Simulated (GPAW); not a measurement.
# A resonance of the Mo L₃ edge of Mo (Im-3m) against bond length

The cell was scaled uniformly, with the atoms at fixed fractional places, and the Mo L₃ spectrum of atom 1 (8 Mo at 2.73 Å and 6 Mo at 3.15 Å (cube and octahedron, as in bcc, site symmetry m-3m) at V × 1) was computed each time (GPAW, revPBE, excited-electron core hole (neutral cell), 8-atom cell with 5.5 Å between holes, 8×8×8 k points, dipole transitions, Gaussian full width 1.78 eV up to 4 eV, rising linearly to 3.5 eV at 25 eV). One of the maxima over 12 eV that can be followed through the series is drawn at random; its energy counts from each run's own zero, the lowest empty level, and is refined by a parabola through three grid points.

| volume | nearest distance R (Å) | maximum (eV) |
| --- | --- | --- |
| V × 0.94 | 2.670 | 13.15 |
| V × 0.97 | 2.698 | 12.75 |
| V × 1 | 2.725 | 12.36 |
| V × 1.03 | 2.752 | ? |
| V × 1.06 | 2.779 | 11.59 |

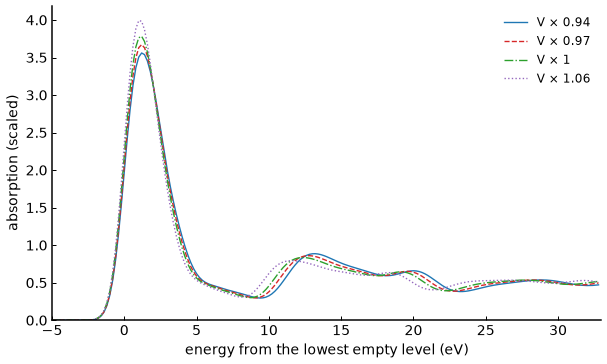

The spectra of the runs whose value is given.

**Question.** A scattering resonance should follow E = a + b/R². Fit this to the given rows and predict the maximum at V × 1.03.

With x = 1/R²: 0.14027, 0.13738, 0.13467 and 0.12949 Å⁻², mean 0.13545; the mean of E is 12.462 eV. Σ(x − x̄)(E − Ē) = 0.009149 and Σ(x − x̄)² = 6.309e-05, so b = 145.0 eV Å² and a = 12.462 − 145.0 × 0.13545 = -7.18 eV. The line passes the given rows within 0.01 eV. At R = 2.752 Å, x = 0.13204 and E = 11.97 eV. The run gives 11.96 eV: the interpolation misses by +0.01 eV, against a total move of 1.56 eV over the series. The offset a shouldn't be read as the rule's energy origin: the zero itself moves with volume. Over so small a range of R any smooth trend fits this form. Only the L₃ part is meant: spin–orbit coupling of the core level isn't computed and the L₂ copy isn't added. The script folds with a Gaussian, whereas the core hole's own line is a Lorentzian, so the onset is too steep and the first peak too high.

Measured cost of this study's runs, whether or not they are used above (GPAW, revPBE, Mo, cutoff 430 eV), all on 4 MPI ranks of Arm Neoverse V2, shared host:

| run | atoms | k-mesh | spectrum's k-mesh | empty bands | core hole | wall time |
| --- | --- | --- | --- | --- | --- | --- |
| SCF | 1 | 11×11×11 | – | – | – | 4.2 s |
| core-level spectrum | 8 | 5×5×5 | 8×8×8 | 117 | XCH | 87 s |
| core-level spectrum | 8 | 5×5×5 | 8×8×8 | 113 | XCH | 86 s |
| core-level spectrum | 8 | 5×5×5 | 8×8×8 | 115 | XCH | 85 s |
| core-level spectrum | 8 | 5×5×5 | 8×8×8 | 119 | XCH | 96 s |
| core-level spectrum | 8 | 5×5×5 | 8×8×8 | 122 | XCH | 98 s |

[Hosts, paths, dates, database ids (printed as entryN), source tags and the programs' standing remarks are cut or masked in the printed files.]

[Lists of maxima count a maximum above −3 eV only where it reaches 4 % of the highest in the window and stands out from its surroundings by 2 % of it (1.5 % where it reaches 55 %); shoulders and weaker maxima are passed over, and of the rest the first, up to two pre-edge ones and the few strongest are named.]
